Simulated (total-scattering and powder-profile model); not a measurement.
# GaP: G(r) from the crystal structure

GaP in the cubic space group F4̄3m, a = 5.450 Å. Total scattering of X-rays by this structure would give the G(r) below, computed and cut at Q = 20 Å⁻¹.

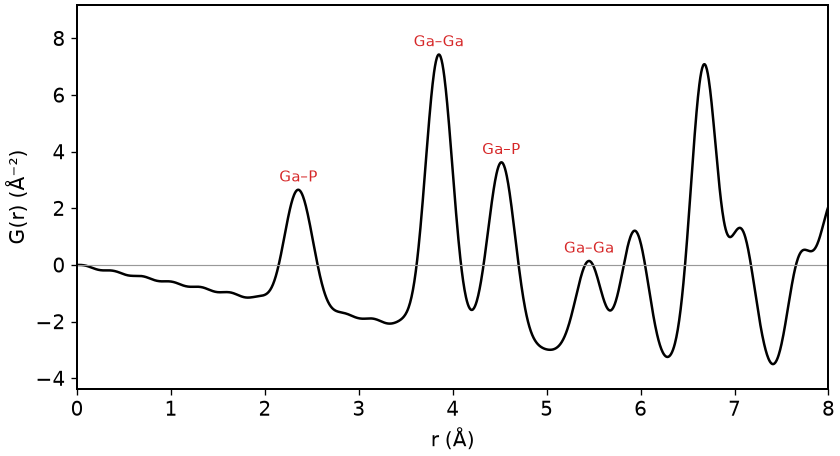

The first peak, at 2.35 Å, comes from Ga–P pairs: in the structure Ga has four P neighbours at 2.36 Å. Next come Ga–Ga pairs at 3.85 Å and P–P pairs at 3.85 Å. With X-rays a pair counts by the product of its electrons: Ga–Ga weighs 4.3 times as much as P–P. Below the first distance there are no pairs, so G(r) falls along −4πρ₀r, here with ρ₀ = 0.049 atoms/Å³.
